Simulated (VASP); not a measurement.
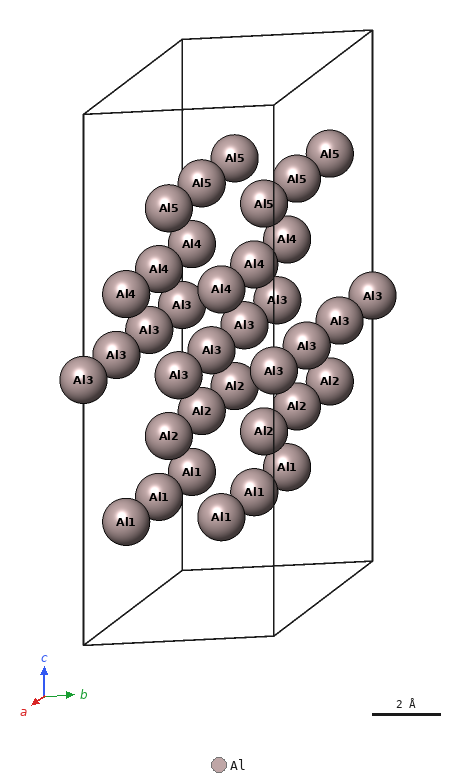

**Figure 1.** The structure as given in the input (spheres-only view of the 3 × 2 repeat of the cell, with the vacuum cut short, seen slightly off an axis; atoms are numbered from 1 in the order of the input).

# Run report: Al, single-point calculation

- system: Al (slab, 5 atoms in the cell)
- method: Kohn-Sham DFT of a periodic cell, LDA, VASP PAW LDA potentials, recommended, no spin polarisation (VASP 6.6.1)

The structure derives from an entry of the Crystallography Open Database. It belongs to a series of runs on one base structure; here: scf = ALGO=Normal IMIX=4 AMIX=0.2 BMIX=0.3 MAXMIX=-45 NELMDL=-5 EDIFF=1e-06 NELM=80 empty=6; the (1 1 1) slab of Al, cut from the database cell, not relaxed.

## INCAR
```
PREC = Accurate
ENCUT = 520
EDIFF = 1E-6
ISMEAR = 0
SIGMA = 0.05
LREAL = False
LASPH = True
NELM = 80
ALGO = Normal
ISIF = 2
LWAVE = False
LCHARG = False
LDIPOL = True
IDIPOL = 3
DIPOL = 0.5 0.5 0.500
GGA = CA
NBANDS = 14
IMIX = 4
AMIX = 0.2
BMIX = 0.3
MAXMIX = -45
NELMDL = -5
```

## KPOINTS
```
regular mesh
0
Gamma
  7 7 1
```

## POSCAR
```
Al
1.0
    2.8623399660      0.0000000000      0.0000000000
   -1.4311699830      2.4788591248      0.0000000000
    0.0000000000      0.0000000000     24.3483631827
Al
5
Direct
    0.6666666667      0.3333333333      0.3080289194
    0.3333333333      0.6666666667      0.4040144597
    0.0000000000      0.0000000000      0.5000000000
    0.6666666667      0.3333333333      0.5959855403
    0.3333333333      0.6666666667      0.6919710806
```

Machine: 1 thread of Intel Xeon (Granite Rapids), 64 GiB of memory available, shared host.

Run as:
```bash
cat potpaw_LDA.64/Al/POTCAR > POTCAR
mpirun -np 1 vasp_std > vasp.out
```

## OSZICAR
```
N       E                     dE             d eps       ncg     rms          rms(c)
DAV:   1     0.284914922809E+02    0.28491E+02   -0.46486E+03   224   0.754E+02
DAV:   2    -0.184191021701E+02   -0.46911E+02   -0.43323E+02   306   0.112E+02
DAV:   3    -0.206979434197E+02   -0.22788E+01   -0.21652E+01   304   0.243E+01
DAV:   4    -0.207713686550E+02   -0.73425E-01   -0.73337E-01   330   0.532E+00
DAV:   5    -0.207731092631E+02   -0.17406E-02   -0.17406E-02   342   0.836E-01    0.332E+00
DAV:   6    -0.204822349334E+02    0.29087E+00   -0.32109E+00   262   0.886E+00    0.280E+00
DAV:   7    -0.201629889660E+02    0.31925E+00   -0.10340E+00   270   0.724E+00    0.213E+00
DAV:   8    -0.200446814729E+02    0.11831E+00   -0.35460E-01   284   0.256E+00    0.103E+00
DAV:   9    -0.200287589786E+02    0.15922E-01   -0.50733E-02   298   0.109E+00    0.369E-01
DAV:  10    -0.200238098867E+02    0.49491E-02   -0.89711E-03   258   0.445E-01    0.245E-01
DAV:  11    -0.200220035688E+02    0.18063E-02   -0.45033E-03   290   0.310E-01    0.128E-01
DAV:  12    -0.200220218333E+02   -0.18265E-04   -0.75972E-04   298   0.144E-01    0.478E-02
DAV:  13    -0.200220089655E+02    0.12868E-04   -0.26197E-04   260   0.724E-02    0.329E-02
DAV:  14    -0.200221965607E+02   -0.18760E-03   -0.49732E-05   260   0.296E-02    0.184E-02
DAV:  15    -0.200222135770E+02   -0.17016E-04   -0.12245E-05   290   0.164E-02    0.775E-03
DAV:  16    -0.200222603302E+02   -0.46753E-04   -0.38720E-06   252   0.857E-03    0.763E-03
DAV:  17    -0.200222680678E+02   -0.77375E-05   -0.15833E-06   236   0.591E-03    0.196E-03
DAV:  18    -0.200222693501E+02   -0.12823E-05   -0.17860E-07   194   0.238E-03    0.172E-03
DAV:  19    -0.200222697475E+02   -0.39742E-06   -0.21905E-08   178   0.100E-03
   1 F= -.20022270E+02 E0= -.20018434E+02  d E =-.767175E-02
```

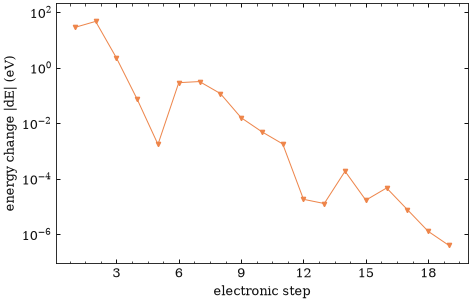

**Figure 2.** Convergence of the self-consistent field: energy change |dE| against the electronic step. It takes 19 electronic steps. The density is held fixed in the first few steps, and dE rises again when its update begins.

## Parts of OUTCAR
```
PREC = Accurate
   ENCUT = 520
   EDIFF = 1E-6
   ISMEAR = 0
   LREAL = False
   LASPH = True
   NELM = 80
   ISIF = 2
   GGA = CA
   IMIX = 4
   AMIX = 0.2
   NELMDL = -5

 Found      8 irreducible k-points:

 Following reciprocal coordinates:
            Coordinates               Weight
  0.000000  0.000000  0.000000      1.000000
  0.142857 -0.000000  0.000000      6.000000
  0.285714 -0.000000  0.000000      6.000000
  0.428571 -0.000000  0.000000      6.000000
  0.142857  0.142857  0.000000      6.000000
  0.285714  0.142857  0.000000     12.000000
   k-points           NKPTS =      8   k-points in BZ     NKDIM =      8   number of bands    NBANDS=     14
   number of dos      NEDOS =    301   number of ions     NIONS =      5
   total plane-waves  NPLWV = 110592
   dimension x,y,z NGX =    24 NGY =   24 NGZ =  192
   dimension x,y,z NGXF=    48 NGYF=   48 NGZF=  384
   ions per type =               5
   NGX,Y,Z   is equivalent  to a cutoff of  13.94, 13.94, 13.11 a.u.
   NGXF,Y,Z  is equivalent  to a cutoff of  27.88, 27.88, 26.22 a.u.
 SYSTEM =  unknown system
   PREC   = accura    normal or accurate (medium, high low for compatibility)
   ISTART =      0    job   : 0-new  1-cont  2-samecut
   ICHARG =      2    charge: 1-file 2-atom 10-const
   ISPIN  =      1    spin polarized calculation?
   LNONCOLLINEAR =      F non collinear calculations
   LSORBIT =      F    spin-orbit coupling
   LASPH  =      T    aspherical Exc in radial PAW
   ENCUT  =  520.0 eV  38.22 Ry    6.18 a.u.   5.32  5.32 45.27*2*pi/ulx,y,z
   NELM   =     80;   NELMIN=  2; NELMDL= -5     # of ELM steps
   EDIFF  = 0.1E-05   stopping-criterion for ELM
   LREAL  =      F    real-space projection
   EDIFFG = 0.1E-04   stopping-criterion for IOM
   NSW    =      0    number of steps for IOM
   IBRION =     -1    ionic relax: 0-MD 1-quasi-New 2-CG
   NFREE  =      0    steps in history (QN), initial steepest desc. (CG)
   ISIF   =      2    stress and relaxation
   ISYM   =      2    0-nonsym 1-usesym 2-fastsym
   POTIM  = 0.5000    time-step for ionic-motion
   TEBEG  =    0.0;   TEEND  =   0.0 temperature during run
   PSTRESS=    0.0 pullay stress
   NELECT =      15.0000    total number of electrons
   NUPDOWN=      -1.0000    fix difference up-down
   EMIN   =  10.00;   EMAX   =-10.00  energy-range for DOS
   EFERMI =   0.00;   METHOD = LEGACY
   ISMEAR =     0;   SIGMA  =   0.05  broadening in eV -4-tet -1-fermi 0-gaus
   EFERMI_NEDOS =   21; number of points for ismear=-14 and -15
   IALGO  =     38    algorithm
   IMIX   =      4    mixing-type and parameters
     AMIX     =   0.20;   BMIX     =  0.30
     AMIX_MAG =   0.80;   BMIX_MAG =  0.30
  volume/ion in A,a.u.               =      34.55       233.17
  Fermi-wavevector in a.u.,A,eV,Ry     =   0.724921  1.369903  7.150013  0.525511
  Thomas-Fermi vector in A             =   1.815513
   LORBIT       =      0    0 simple, 1 ext, 2 COOP (PROOUT), +10 PAW based schemes
   GGA     = CA    functional components
   LHFCALC =     F    Hartree Fock is set to
   AEXX    =    0.0000 exact exchange contribution
   IVDW    =     0    specifies the selected vdW correction
   LEPSILON=     F    determine dielectric tensor
   LRPA    =     F    only Hartree local field effects (RPA)
 non-spin polarized calculation
 Gauss-broadening in eV      SIGMA  =   0.05
  energy-cutoff  :      520.00
  volume of cell :      172.76
 maximum number of plane-waves:      4687
 NGX is ok and might be reduce to    24
   NGX = 11   NGY = 11   NGZ = 91

 dipolmoment           0.000000      0.000000      0.000000 electrons x Angstroem

 number of electron      15.0000000 magnetization

 dipolmoment           0.000000      0.000000     -0.000000 electrons x Angstroem

 Free energy of the ion-electron system (eV)
  ---------------------------------------------------
  ext. energy  EPLUGINS =         0.00000000
  ---------------------------------------------------
  free energy    TOTEN  =       -20.02226975 eV

  energy without entropy =      -20.01459800  energy(sigma->0) =      -20.01843387

 E-fermi :   1.6239     XC(G=0):  -5.7514     alpha+bet : -7.0683

 val. band max:        1.6220863988   @ k =   0.2857   0.1429   0.0000
 cond. band min:       1.6851179907   @ k =   0.4286  -0.0000   0.0000
 fundamental gap:      0.0630315920
 Fermi energy:         1.6239295709

 k-point     1 :       0.0000    0.0000    0.0000
  band No.  band energies     occupation
      1      -9.1974      2.00000
      2      -8.4823      2.00000
      3      -7.3868      2.00000
      4      -5.8913      2.00000
      5      -4.0040      2.00000
      6      -1.9279      2.00000
      7       0.4464      2.00000
      8       2.7726      0.00000
      9       4.5738      0.00000
     10       5.6674      0.00000
     11       5.8910      0.00000
     12       7.6089      0.00000
     13       7.7403      0.00000
     14      10.3214      0.00000

 k-point     2 :       0.1429   -0.0000    0.0000
  band No.  band energies     occupation
      1      -8.7084      2.00000
      2      -7.9952      2.00000
      3      -6.9026      2.00000
      4      -5.4105      2.00000
      5      -3.5238      2.00000
      6      -1.4695      2.00000
      7       0.9029      2.00000
      8       3.2200      0.00000
      9       5.0288      0.00000
     10       6.1304      0.00000
     11       6.3596      0.00000
     12       7.6202      0.00000
     13       7.9747      0.00000
     14       8.1241      0.00000

 k-point     3 :       0.2857   -0.0000    0.0000
  band No.  band energies     occupation
      1      -7.2517      2.00000
      2      -6.5443      2.00000
      3      -5.4607      2.00000
      4      -3.9807      2.00000
      5      -2.1047      2.00000
      6      -0.1091      2.00000
      7       2.0545      0.00000
      8       2.7500      0.00000
      9       3.3842      0.00000
     10       4.2723      0.00000
     11       4.7650      0.00000
     12       5.7433      0.00000
     13       6.5138      0.00000
     14       7.4363      0.00000

 k-point     4 :       0.4286   -0.0000    0.0000
  band No.  band energies     occupation
      1      -4.8574      2.00000
      2      -4.1614      2.00000
      3      -3.0995      2.00000
      4      -1.7071      2.00000
      5      -1.5624      2.00000
      6      -0.9255      2.00000
      7       0.0750      2.00000
      8       0.5425      2.00000
      9       1.6851      0.08351
     10       2.2333      0.00000
     11       3.5002      0.00000
     12       4.6145      0.00000
     13       5.3998      0.00000
     14       6.8813      0.00000

 k-point     5 :       0.1429    0.1429    0.0000
  band No.  band energies     occupation
      1      -7.7355      2.00000
      2      -7.0262      2.00000
      3      -5.9395      2.00000
      4      -4.4550      2.00000
      5      -2.5730      2.00000
      6      -0.5573      2.00000
      7       1.7886      0.00000
      8       3.9837      0.00000
      9       5.1967      0.00000
     10       5.5169      0.00000
     11       5.9032      0.00000
     12       6.0008      0.00000
     13       6.2760      0.00000
     14       6.8401      0.00000

 k-point     6 :       0.2857    0.1429    0.0000
  band No.  band energies     occupation
      1      -5.8099      2.00000
      2      -5.1088      2.00000
      3      -4.0358      2.00000
      4      -2.5736      2.00000
      5      -0.7479      2.00000
      6       0.6626      2.00000
      7       1.2156      2.00000
      8       1.6221      1.04158
      9       2.5197      0.00000
     10       3.4546      0.00000
     11       3.8855      0.00000
     12       4.1249      0.00000
     13       4.7153      0.00000
     14       5.5895      0.00000

 [... further k-points ...]

------------------------ aborting loop because EDIFF is reached ----------------------------------------

 vacuum level on the upper side and lower side of the slab       (xc-potential included)        -0.226        -0.226

  FORCE on cell =-STRESS in cart. coord.  units (eV):
  Direction    XX          YY          ZZ          XY          YZ          ZX
  --------------------------------------------------------------------------------------
  -------------------------------------------------------------------------------------
  Total       -2.0378442     -2.0378442     -3.5841952      0.0000000      0.0000000      0.0000000
  in kB      -18.8989954    -18.8989954    -33.2398764      0.0000000      0.0000000      0.0000000
  external PRESSURE =     -23.6792891 kB  Pullay stress =       0.0000000 kB

 VOLUME and BASIS-vectors are now :
 -----------------------------------------------------------------------------
  energy-cutoff  :      520.00
  volume of cell :      172.76
      direct lattice vectors                 reciprocal lattice vectors
     2.862339966  0.000000000  0.000000000     0.349364510  0.201705694  0.000000000
    -1.431169983  2.478859125  0.000000000     0.000000000  0.403411388  0.000000000
     0.000000000  0.000000000 24.348363183     0.000000000  0.000000000  0.041070523

 POSITION                                       TOTAL-FORCE (eV/Angst)
 -----------------------------------------------------------------------------------
      1.43117      0.82629      7.50000        -0.000000      0.000000      0.392262
     -0.00000      1.65257      9.83709        -0.000000      0.000000     -0.018187
      0.00000      0.00000     12.17418        -0.000000     -0.000000      0.000000
      1.43117      0.82629     14.51127         0.000000     -0.000000      0.018187
     -0.00000      1.65257     16.84836         0.000000     -0.000000     -0.392262
 -----------------------------------------------------------------------------------
    total drift:                               -0.000000     -0.000000      0.000000

  FREE ENERGIE OF THE ION-ELECTRON SYSTEM (eV)
  ---------------------------------------------------
  free  energy   TOTEN  =       -20.0222697475 eV

  energy  without entropy=      -20.0145980010  energy(sigma->0) =      -20.01843387

 vacuum level on the upper side and lower side of the slab         5.637         5.637
```

## CONTCAR
```
Al
   1.00000000000000
     2.8623399660000000    0.0000000000000000    0.0000000000000000
    -1.4311699830000000    2.4788591248000000    0.0000000000000000
     0.0000000000000000    0.0000000000000000   24.3483631827000018
  Al
     5
Direct
     0.6666666667000030    0.3333333332999970    0.3080289194000017
     0.3333333332999970    0.6666666667000030    0.4040144597000008
     0.0000000000000000    0.0000000000000000    0.5000000000000000
     0.6666666667000030    0.3333333332999970    0.5959855402999992
     0.3333333332999970    0.6666666667000030    0.6919710805999983

  0.00000000E+00  0.00000000E+00  0.00000000E+00
  0.00000000E+00  0.00000000E+00  0.00000000E+00
  0.00000000E+00  0.00000000E+00  0.00000000E+00
  0.00000000E+00  0.00000000E+00  0.00000000E+00
  0.00000000E+00  0.00000000E+00  0.00000000E+00
```

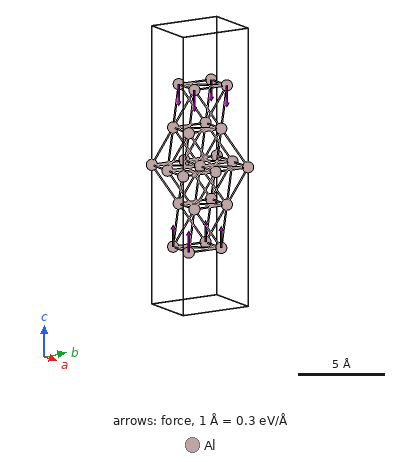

**Figure 3.** Forces on the atoms as pink arrows (ball-and-stick view of the 2 × 2 repeat of the cell, with the vacuum cut short, seen slightly off an axis); the smallest are left out. The largest act on Al1, Al5 (0.39 eV/Å). Atoms are counted from 1 in the order of the input and aren't labelled in the picture. The geometry is not a stationary point of this energy.

## Results in brief

| quantity | value |
| --- | --- |
| outcome | converged |
| electrons treated | 15 |
| free energy | −20.0223 eV |
| Fermi energy | 1.624 eV |
| gap on the k-point mesh | none (metallic) |
| largest force (length of the vector) | 0.392 eV/Å |
| wall time | 12 s |
| peak memory | 0.23 GiB |
